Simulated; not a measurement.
# CH12O13Si4: single points with varied inputs

How do the results and run time of CH12O13Si4 respond when the settings are drawn wide?

The runs use an electronic-structure code, Gaussian basis; the settings change from run to run.

### Step 1. The geometry

An earlier PBE0-D4 in a triple-zeta def2 set relaxation fixed the geometry.

SMILES `CO[Si](O[Si](O)(O)O)(O[Si](O)(O)O)O[Si](O)(O)O`, 30 atoms, charge 0, spin multiplicity 1.

Atoms are counted from 1 here; the program's logs count them from 0.

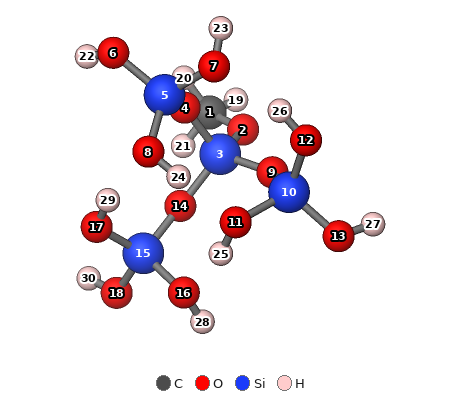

The structure; carbon dark grey, oxygen red, silicon blue, hydrogen pink; atoms are numbered from 1 in the order of the file.

### Step 2. CAM-B3LYP/6-31++G**

Options: charge -1, multiplicity 2, finite nuclei, D4 dispersion.

in.yaml reads:

```yaml
crystal:
  periodic: [false, false, false]
  atoms:
    - {symbol: C, position_ang: [-1.910782, 2.773819, 1.670734]}
    - {symbol: O, position_ang: [-0.625681, 2.196378, 1.627903]}
    - {symbol: Si, position_ang: [-0.219236, 0.961122, 0.675146]}
    - {symbol: O, position_ang: [-1.072028, -0.370281, 1.090874]}
    - {symbol: Si, position_ang: [-0.954806, -1.984829, 0.928601]}
    - {symbol: O, position_ang: [-2.411896, -2.657054, 1.146313]}
    - {symbol: O, position_ang: [0.069274, -2.601607, 2.052529]}
    - {symbol: O, position_ang: [-0.342238, -2.356634, -0.533279]}
    - {symbol: O, position_ang: [1.359317, 0.694612, 0.870464]}
    - {symbol: Si, position_ang: [2.532646, -0.386789, 0.504083]}
    - {symbol: O, position_ang: [2.104201, -1.168535, -0.873212]}
    - {symbol: O, position_ang: [2.694630, -1.469866, 1.690844]}
    - {symbol: O, position_ang: [3.930245, 0.389435, 0.239477]}
    - {symbol: O, position_ang: [-0.565729, 1.314495, -0.870025]}
    - {symbol: Si, position_ang: [-0.479503, 0.759950, -2.398607]}
    - {symbol: O, position_ang: [1.107182, 0.543700, -2.790864]}
    - {symbol: O, position_ang: [-1.267265, -0.638140, -2.554594]}
    - {symbol: O, position_ang: [-1.052540, 1.873279, -3.428914]}
    - {symbol: H, position_ang: [-1.880068, 3.616819, 2.362009]}
    - {symbol: H, position_ang: [-2.656077, 2.055601, 2.027917]}
    - {symbol: H, position_ang: [-2.214621, 3.139778, 0.684802]}
    - {symbol: H, position_ang: [-3.180356, -2.193926, 0.811665]}
    - {symbol: H, position_ang: [-0.273317, -2.700839, 2.942967]}
    - {symbol: H, position_ang: [0.601712, -2.138654, -0.687507]}
    - {symbol: H, position_ang: [1.944381, -0.604596, -1.653897]}
    - {symbol: H, position_ang: [1.898768, -1.950530, 1.961213]}
    - {symbol: H, position_ang: [4.317111, 0.880723, 0.964846]}
    - {symbol: H, position_ang: [1.589482, 1.311520, -3.103521]}
    - {symbol: H, position_ang: [-1.053088, -1.356765, -1.935132]}
    - {symbol: H, position_ang: [-1.989708, 2.067815, -3.422816]}
basis:
  gaussian: {orbitals: "6-31++G**", nuclear_model: gaussian}
total_charge: -1
magnetization: {spin_polarized: true, initial_magnetization: 1}
hamiltonian: {xc: {name: CAM-B3LYP}, dispersion: d4}
output: {forces: true}
```

On the command line:

```sh
dft run in.yaml --threads 11 --pin off --events-out ev --progress --plain --max-ram 120832MiB --backend cuda --devices 0, --max-vram 75GiB
```

Standard output, cut to the lines that bear on the results:

```text
Functional definition: CAM-B3LYP
  name "CAM-B3LYP"
  cite "Yanai, Tew & Handy, Chem. Phys. Lett. 393, 51 (2004) doi:10.1016/j.cplett.2004.06.011"
  cite "Iikura, Tsuneda, Yanai & Hirao, J. Chem. Phys. 115, 3540 (2001) doi:10.1063/1.1383587"
  cite "Becke, Phys. Rev. A 38, 3098 (1988) doi:10.1103/PhysRevA.38.3098"
  cite "Lee, Yang & Parr, Phys. Rev. B 37, 785 (1988) doi:10.1103/PhysRevB.37.785"
  cite "Vosko, Wilk & Nusair, Can. J. Phys. 58, 1200 (1980) doi:10.1139/p80-159"
[...]
  # Exact exchange under (alpha + beta erf(omega r))/r, Becke's under what is left of 1/r.
[...]
3757 factors; integrals over basis functions are off by at most 1.3e-3 eV
1092 factors; integrals over basis functions are off by at most 1.3e-5 eV
[...]
mean field -59368.75305828 eV, -2181.7614333056 hartree, gradient 4.1e-6 eV, S^2 0.750119; 7 other end points of the search recorded, 0 dependent functions left out
[...]
reference -59368.75322239 eV, -2181.7614393366 hartree; 90, 89 occupied and 340, 341 virtual orbitals, 3757 factors
Total energy: -59369.93800495 eV, -2181.8049792927 hartree
Atom 0 at    -1.910782     2.773819     1.670734 Å, force    -0.277205     0.105651     0.017063 eV/Å
Atom 1 at    -0.625681     2.196378     1.627903 Å, force     0.192902     0.301009     0.263788 eV/Å
Atom 2 at    -0.219236     0.961122     0.675146 Å, force    -0.505653    -0.000923     0.064938 eV/Å
[...]
Atom 14 at    -0.479503     0.759950    -2.398607 Å, force    -0.375200     0.116360     0.098892 eV/Å
Atom 15 at     1.107182     0.543700    -2.790864 Å, force     0.454893    -0.389904    -0.004192 eV/Å
Atom 16 at    -1.267265    -0.638140    -2.554594 Å, force    -0.120368    -0.336341    -0.214550 eV/Å
Atom 17 at    -1.052540     1.873279    -3.428914 Å, force     0.316980     0.255411    -0.408805 eV/Å
Atom 18 at    -1.880068     3.616819     2.362009 Å, force     0.027033     0.069511     0.066587 eV/Å
Atom 19 at    -2.656077     2.055601     2.027917 Å, force    -0.020660    -0.048042    -0.014128 eV/Å
Atom 20 at    -2.214621     3.139778     0.684802 Å, force    -0.016953    -0.010886    -0.053924 eV/Å
Atom 21 at    -3.180356    -2.193926     0.811665 Å, force    -0.540027     0.333180    -0.170487 eV/Å
Atom 22 at    -0.273317    -2.700839     2.942967 Å, force    -0.188010    -0.022241     0.448523 eV/Å
Atom 23 at     0.601712    -2.138654    -0.687507 Å, force     0.086720    -0.043136    -0.045645 eV/Å
Atom 24 at     1.944381    -0.604596    -1.653897 Å, force    -0.065610     0.112859    -0.232988 eV/Å
Atom 25 at     1.898768    -1.950530     1.961213 Å, force    -0.299675    -0.184405     0.138966 eV/Å
Atom 26 at     4.317111     0.880723     0.964846 Å, force     0.085591     0.162732     0.179572 eV/Å
Atom 27 at     1.589482     1.311520    -3.103521 Å, force     0.184091     0.295360    -0.095941 eV/Å
Atom 28 at    -1.053088    -1.356765    -1.935132 Å, force    -0.087206    -0.202599     0.154575 eV/Å
Atom 29 at    -1.989708     2.067815    -3.422816 Å, force    -0.488833     0.123840     0.054639 eV/Å
Dipole moment:     1.043163     0.463834     0.132605 e Å
```

It took 11 s on 1 × H100 with 11 threads of AMD EPYC 7R13, shared host; peak host memory 1.7 GiB.

Largest force 0.713 eV/Å, ⟨S²⟩ 0.750.

### Step 3. revPBE0/STO-3G

in.yaml, as its differences from that of step 2:

```diff
@@ -34,6 +34,4 @@
 basis:
-  gaussian: {orbitals: "6-31++G**", nuclear_model: gaussian}
-total_charge: -1
-magnetization: {spin_polarized: true, initial_magnetization: 1}
-hamiltonian: {xc: {name: CAM-B3LYP}, dispersion: d4}
+  gaussian: {orbitals: STO-3G}
+hamiltonian: {xc: {name: revPBE0}}
 output: {forces: true}
```

On the command line:

```sh
dft run in.yaml --threads 11 --pin off --events-out ev --progress --plain --max-ram 120832MiB --backend cpu
```

Standard output, cut to the lines that bear on the results:

```text
Functional definition: revPBE0
  name "revPBE0"
  cite "Zhang & Yang, Phys. Rev. Lett. 80, 890 (1998) doi:10.1103/PhysRevLett.80.890"
  cite "Adamo & Barone, J. Chem. Phys. 110, 6158 (1999) doi:10.1063/1.478522"
  cite "Perdew, Burke & Ernzerhof, Phys. Rev. Lett. 77, 3865 (1996) doi:10.1103/PhysRevLett.77.3865"
[...]
1600 factors; integrals over basis functions are off by at most 4.1e-5 eV
[...]
mean field -58599.17494895 eV, -2153.4799594267 hartree, gradient 4.1e-5 eV, S^2 0.000000; 0 other end points of the search recorded, 0 dependent functions left out
[...]
reference -58599.17499190 eV, -2153.4799610050 hartree; 89, 89 occupied and 29, 29 virtual orbitals, 1600 factors
Total energy: -58599.17499190 eV, -2153.4799610050 hartree
Atom 0 at    -1.910782     2.773819     1.670734 Å, force     0.186295    -0.567762    -0.442187 eV/Å
[...]
Atom 20 at    -2.214621     3.139778     0.684802 Å, force    -0.543692     0.371759    -0.545926 eV/Å
Atom 21 at    -3.180356    -2.193926     0.811665 Å, force    -1.825393     1.709269    -1.154385 eV/Å
Atom 22 at    -0.273317    -2.700839     2.942967 Å, force    -1.348651    -0.138902     2.296542 eV/Å
Atom 23 at     0.601712    -2.138654    -0.687507 Å, force     2.592208     0.939605     0.025176 eV/Å
Atom 24 at     1.944381    -0.604596    -1.653897 Å, force    -0.489329     1.913243    -1.924250 eV/Å
Atom 25 at     1.898768    -1.950530     1.961213 Å, force    -2.614702    -1.119964     0.329239 eV/Å
Atom 26 at     4.317111     0.880723     0.964846 Å, force     0.676228     1.213903     2.401991 eV/Å
Atom 27 at     1.589482     1.311520    -3.103521 Å, force     0.960932     2.344691    -0.846393 eV/Å
Atom 28 at    -1.053088    -1.356765    -1.935132 Å, force     1.062737    -1.704470     2.038797 eV/Å
Atom 29 at    -1.989708     2.067815    -3.422816 Å, force    -2.726558     0.142994     0.439701 eV/Å
Dipole moment:    -0.508485     0.506513     0.297665 e Å
```

Run time: 2.2 s. Hardware: 11 threads of AMD EPYC 7R13, shared host; peak memory 0.66 GiB.

Largest force 3.453 eV/Å, dipole 3.73 D.

### Step 4. B97M-V/cc-pVTZ

This run has high accuracy.

in.yaml, as its differences from that of step 3:

```diff
@@ -34,4 +34,5 @@
 basis:
-  gaussian: {orbitals: STO-3G}
-hamiltonian: {xc: {name: revPBE0}}
+  gaussian: {orbitals: cc-pVTZ}
+hamiltonian: {xc: {name: B97M-V}}
+accuracy: high
 output: {forces: true}
```

On the command line:

```sh
dft run in.yaml --threads 11 --pin off --events-out ev --progress --plain --max-ram 120832MiB --backend cuda --devices 0, --max-vram 75GiB
```

Standard output, cut to the lines that bear on the results:

```text
Functional definition: B97M-V
  name "B97M-V"
  cite "Mardirossian & Head-Gordon, J. Chem. Phys. 142, 074111 (2015) doi:10.1063/1.4907719"
  cite "Becke, J. Chem. Phys. 107, 8554 (1997) doi:10.1063/1.475007"
  cite "Vydrov & Van Voorhis, J. Chem. Phys. 133, 244103 (2010) doi:10.1063/1.3521275"
  # Of w^i u^j: cxij and so on, Table III.
[...]
  gx(w, u) = cx00 + cx01*u + cx02*u^2 + (cx10 + cx11*u)*w
  gss(w, u) = css00 + css02*u^2 + css10*w + (css32*w^3 + css42*w^4)*u^2
  gos(w, u) = cos00 + cos01*u + cos03*u^3 + cos10*w + cos32*w^3*u^2
[...]
      + integral(e_c_pw_mod_opposite_spin*gos(b97_w_opposite, b97_u_opposite)) + vv10(b, c)
13355 factors; integrals over basis functions are off by at most 1.9e-7 eV
[...]
mean field -59374.96191192 eV, -2181.9896044682 hartree, gradient 4.9e-8 eV, S^2 0.000000; 0 other end points of the search recorded, 0 dependent functions left out
[...]
Atom 20 at    -2.214621     3.139778     0.684802 Å, force     0.039478    -0.070681     0.188819 eV/Å
Atom 21 at    -3.180356    -2.193926     0.811665 Å, force     0.186865    -0.071264     0.054209 eV/Å
Atom 22 at    -0.273317    -2.700839     2.942967 Å, force     0.049276     0.041175    -0.190131 eV/Å
Atom 23 at     0.601712    -2.138654    -0.687507 Å, force    -0.306516    -0.072720     0.059978 eV/Å
Atom 24 at     1.944381    -0.604596    -1.653897 Å, force     0.077025    -0.161636     0.241580 eV/Å
Atom 25 at     1.898768    -1.950530     1.961213 Å, force     0.203711     0.146867    -0.092011 eV/Å
Atom 26 at     4.317111     0.880723     0.964846 Å, force    -0.115863    -0.111148    -0.132062 eV/Å
Atom 27 at     1.589482     1.311520    -3.103521 Å, force    -0.118508    -0.141131     0.073348 eV/Å
Atom 28 at    -1.053088    -1.356765    -1.935132 Å, force    -0.041591     0.232137    -0.185661 eV/Å
Atom 29 at    -1.989708     2.067815    -3.422816 Å, force     0.196012    -0.064592     0.033693 eV/Å
Dipole moment:    -0.607913     0.583089     0.332961 e Å
```

Run time: 20 s. Hardware: 1 × H100 with 11 threads of AMD EPYC 7R13, shared host; peak host memory 4.5 GiB.

Largest force 0.321 eV/Å, dipole 4.35 D.

### Step 5. CAM-B3LYP/def2-TZVP

Set apart from the defaults: density fitting with def2-universal-jkfit, D3(BJ) with three-body dispersion.

in.yaml, as its differences from that of step 4:

```diff
@@ -34,5 +34,4 @@
 basis:
-  gaussian: {orbitals: cc-pVTZ}
-hamiltonian: {xc: {name: B97M-V}}
-accuracy: high
+  gaussian: {orbitals: def2-TZVP, fitting: {mean_field: def2-universal-jkfit}}
+hamiltonian: {xc: {name: CAM-B3LYP}, dispersion: d3bjatm}
 output: {forces: true}
```

Same command.

Standard output, cut to the lines that bear on the results:

```text
Functional definition: CAM-B3LYP
  name "CAM-B3LYP"
  cite "Yanai, Tew & Handy, Chem. Phys. Lett. 393, 51 (2004) doi:10.1016/j.cplett.2004.06.011"
  cite "Iikura, Tsuneda, Yanai & Hirao, J. Chem. Phys. 115, 3540 (2001) doi:10.1063/1.1383587"
  cite "Becke, Phys. Rev. A 38, 3098 (1988) doi:10.1103/PhysRevA.38.3098"
  cite "Lee, Yang & Parr, Phys. Rev. B 37, 785 (1988) doi:10.1103/PhysRevB.37.785"
  cite "Vosko, Wilk & Nusair, Can. J. Phys. 58, 1200 (1980) doi:10.1139/p80-159"
[...]
  # Exact exchange under (alpha + beta erf(omega r))/r, Becke's under what is left of 1/r.
[...]
1804 factors; integrals over basis functions are off by at most 8.8e-1 eV
1804 factors; integrals over basis functions are off by at most 4.1e-7 eV
[...]
Atom 20 at    -2.214621     3.139778     0.684802 Å, force     0.035181    -0.030663     0.063820 eV/Å
Atom 21 at    -3.180356    -2.193926     0.811665 Å, force    -0.088844     0.002152    -0.010224 eV/Å
Atom 22 at    -0.273317    -2.700839     2.942967 Å, force     0.006688    -0.030562     0.081860 eV/Å
Atom 23 at     0.601712    -2.138654    -0.687507 Å, force     0.028088    -0.048286    -0.052072 eV/Å
Atom 24 at     1.944381    -0.604596    -1.653897 Å, force     0.015053    -0.021790    -0.061616 eV/Å
Atom 25 at     1.898768    -1.950530     1.961213 Å, force    -0.004232    -0.056817     0.049674 eV/Å
Atom 26 at     4.317111     0.880723     0.964846 Å, force     0.064832     0.049916     0.029656 eV/Å
Atom 27 at     1.589482     1.311520    -3.103521 Å, force     0.067244     0.041967    -0.039993 eV/Å
Atom 28 at    -1.053088    -1.356765    -1.935132 Å, force    -0.028707    -0.065475    -0.019896 eV/Å
Atom 29 at    -1.989708     2.067815    -3.422816 Å, force    -0.067539     0.045147    -0.035819 eV/Å
Dipole moment:    -0.682700     0.656529     0.377678 e Å
```

It took 3.2 s on 1 × H100 with 11 threads of AMD EPYC 7R13, shared host; peak host memory 1.4 GiB.

Largest force 0.231 eV/Å, dipole 4.90 D.

### Step 6. rPW86-PBE/pcseg-2

Options: multiplicity 3, D3(BJ) with three-body dispersion, high accuracy.

in.yaml, as its differences from that of step 5:

```diff
@@ -34,4 +34,6 @@
 basis:
-  gaussian: {orbitals: def2-TZVP, fitting: {mean_field: def2-universal-jkfit}}
-hamiltonian: {xc: {name: CAM-B3LYP}, dispersion: d3bjatm}
+  gaussian: {orbitals: pcseg-2}
+magnetization: {spin_polarized: true, initial_magnetization: 2}
+hamiltonian: {xc: {name: rPW86-PBE}, dispersion: d3bjatm}
+accuracy: high
 output: {forces: true}
```

Same command.

Standard output, cut to the lines that bear on the results:

```text
Functional definition: rPW86-PBE
  name "rPW86-PBE"
  cite "Murray, Lee & Langreth, J. Chem. Theory Comput. 5, 2754 (2009) doi:10.1021/ct900365q"
  cite "Perdew, Burke & Ernzerhof, Phys. Rev. Lett. 77, 3865 (1996) doi:10.1103/PhysRevLett.77.3865"
  parent pbe
[...]
13737 factors; integrals over basis functions are off by at most 1.3e-7 eV
[...]
mean field -59468.81816386 eV, -2185.4387581091 hartree, gradient 3.5e-8 eV, S^2 2.001045; 9 other end points of the search recorded, 0 dependent functions left out
[...]
reference -59468.81818907 eV, -2185.4387590357 hartree; 90, 88 occupied and 634, 636 virtual orbitals, 13737 factors
Total energy: -59469.92653156 eV, -2185.4794898710 hartree
Atom 0 at    -1.910782     2.773819     1.670734 Å, force    -0.467101     0.662395     0.217578 eV/Å
Atom 1 at    -0.625681     2.196378     1.627903 Å, force     0.119262     0.564592     0.701378 eV/Å
[...]
Atom 20 at    -2.214621     3.139778     0.684802 Å, force    -0.071342    -0.071040    -0.191724 eV/Å
Atom 21 at    -3.180356    -2.193926     0.811665 Å, force    -0.778010     0.442212    -0.294718 eV/Å
Atom 22 at    -0.273317    -2.700839     2.942967 Å, force    -0.391202    -0.164397     1.072914 eV/Å
Atom 23 at     0.601712    -2.138654    -0.687507 Å, force     0.685310     0.005704    -0.136905 eV/Å
Atom 24 at     1.944381    -0.604596    -1.653897 Å, force     0.003783     0.317699    -0.629594 eV/Å
Atom 25 at     1.898768    -1.950530     1.961213 Å, force    -0.554819    -0.511317     0.217376 eV/Å
Atom 26 at     4.317111     0.880723     0.964846 Å, force     0.266712     0.334045     0.402562 eV/Å
Atom 27 at     1.589482     1.311520    -3.103521 Å, force     0.540698     0.760683    -0.351712 eV/Å
Atom 28 at    -1.053088    -1.356765    -1.935132 Å, force     0.116692    -0.695677     0.305332 eV/Å
Atom 29 at    -1.989708     2.067815    -3.422816 Å, force    -0.721846     0.197975     0.001640 eV/Å
Dipole moment:    -0.422731     0.845776     0.422609 e Å
```

Wall time 47 s (1 × H100 with 11 threads of AMD EPYC 7R13, shared host); peak host memory 4.8 GiB.

Largest force 1.157 eV/Å, dipole 4.97 D, ⟨S²⟩ 2.001.

### Step 7. wB97X-V/STO-3G

Set apart from the defaults: unrestricted orbitals, atoms shaken by 0.08 Å, a grid of angular degree 23, the search for lower states set to light.

in.yaml reads:

```yaml
crystal:
  periodic: [false, false, false]
  atoms:
    - {symbol: C, position_ang: [-1.863517, 2.765477, 1.866309]}
    - {symbol: O, position_ang: [-0.656170, 2.289490, 1.671613]}
    - {symbol: Si, position_ang: [-0.093896, 0.800051, 0.780585]}
    - {symbol: O, position_ang: [-1.216093, -0.424379, 1.224169]}
    - {symbol: Si, position_ang: [-1.043414, -1.984572, 0.921431]}
    - {symbol: O, position_ang: [-2.292013, -2.636490, 1.246694]}
    - {symbol: O, position_ang: [-0.041462, -2.610568, 2.063988]}
    - {symbol: O, position_ang: [-0.185162, -2.351840, -0.381218]}
    - {symbol: O, position_ang: [1.413071, 0.738973, 0.886625]}
    - {symbol: Si, position_ang: [2.467185, -0.397322, 0.562340]}
    - {symbol: O, position_ang: [2.168156, -1.095041, -0.866991]}
    - {symbol: O, position_ang: [2.793992, -1.408962, 1.584161]}
    - {symbol: O, position_ang: [4.004194, 0.269413, 0.155581]}
    - {symbol: O, position_ang: [-0.662617, 1.364040, -0.831846]}
    - {symbol: Si, position_ang: [-0.583515, 0.769072, -2.459840]}
    - {symbol: O, position_ang: [1.069959, 0.471233, -2.815488]}
    - {symbol: O, position_ang: [-1.201525, -0.561769, -2.678459]}
    - {symbol: O, position_ang: [-1.093548, 1.916779, -3.476341]}
    - {symbol: H, position_ang: [-1.773884, 3.551216, 2.374476]}
    - {symbol: H, position_ang: [-2.614196, 2.152382, 1.961568]}
    - {symbol: H, position_ang: [-2.101444, 3.195808, 0.629302]}
    - {symbol: H, position_ang: [-3.231460, -2.083287, 0.839168]}
    - {symbol: H, position_ang: [-0.301658, -2.738609, 2.926079]}
    - {symbol: H, position_ang: [0.587107, -2.019093, -0.752890]}
    - {symbol: H, position_ang: [1.867069, -0.640716, -1.550707]}
    - {symbol: H, position_ang: [1.813579, -2.072217, 1.956034]}
    - {symbol: H, position_ang: [4.276332, 0.802873, 0.894269]}
    - {symbol: H, position_ang: [1.455001, 1.191450, -3.154563]}
    - {symbol: H, position_ang: [-0.995285, -1.307654, -1.872531]}
    - {symbol: H, position_ang: [-1.977322, 2.131551, -3.460243]}
basis:
  gaussian: {orbitals: STO-3G, final_grid: {core_spheres: 8, valence_spheres: 7, degree: 23}}
magnetization: {spin_polarized: true, initial_magnetization: 0}
hamiltonian: {xc: {name: wB97X-V}}
scf: {lower_state_search: light}
output: {forces: true}
```

On the command line:

```sh
dft run in.yaml --threads 11 --pin off --events-out ev --progress --plain --max-ram 120832MiB --backend cpu
```

Standard output, cut to the lines that bear on the results:

```text
Functional definition: wB97X-V
  name "wB97X-V"
  cite "Mardirossian & Head-Gordon, Phys. Chem. Chem. Phys. 16, 9904 (2014) doi:10.1039/C3CP54374A"
  cite "Becke, J. Chem. Phys. 107, 8554 (1997) doi:10.1063/1.475007"
  cite "Vydrov & Van Voorhis, J. Chem. Phys. 133, 244103 (2010) doi:10.1063/1.3521275"
[...]
      + integral(e_c_pw_opposite_spin*poly(b97_u_opposite, cos0, cos1)) + vv10(b, c)
1619 factors; integrals over basis functions are off by at most 4.1e-5 eV
571 factors; integrals over basis functions are off by at most 9.6e-7 eV
[...]
mean field -58590.90171696 eV, -2153.1759237589 hartree, gradient 5.9e-5 eV, S^2 0.000000; 0 other end points of the search recorded, 0 dependent functions left out
[...]
reference -58590.90171511 eV, -2153.1759236907 hartree; 89, 89 occupied and 29, 29 virtual orbitals, 1619 factors
Total energy: -58590.90171511 eV, -2153.1759236907 hartree
[...]
Atom 20 at    -2.101444     3.195808     0.629302 Å, force    -0.755434    -0.440015     4.110445 eV/Å
Atom 21 at    -3.231460    -2.083287     0.839168 Å, force     4.506640    -2.936144     2.056440 eV/Å
Atom 22 at    -0.301658    -2.738609     2.926079 Å, force    -2.421936    -0.734385     5.922369 eV/Å
Atom 23 at     0.587107    -2.019093    -0.752890 Å, force     5.870791     2.537106    -1.318067 eV/Å
Atom 24 at     1.867069    -0.640716    -1.550707 Å, force    -3.301572     6.416224    -8.610684 eV/Å
Atom 25 at     1.813579    -2.072217     1.956034 Å, force     3.812121     2.926755    -1.767398 eV/Å
Atom 26 at     4.276332     0.802873     0.894269 Å, force     1.277033     2.303726     3.164747 eV/Å
Atom 27 at     1.455001     1.191450    -3.154563 Å, force     4.250461     7.828757    -3.628738 eV/Å
Atom 28 at    -0.995285    -1.307654    -1.872531 Å, force    -0.604993     2.410438    -2.790928 eV/Å
Atom 29 at    -1.977322     2.131551    -3.460243 Å, force    -6.500230     1.377953     0.415208 eV/Å
Dipole moment:    -0.874758     0.001549     0.351643 e Å
```

Wall time 5.5 s (11 threads of AMD EPYC 7R13, shared host); peak memory 1.5 GiB.

Largest force 16.760 eV/Å, dipole 4.53 D, ⟨S²⟩ 0.000.

(Continued in part 2 of 2.)
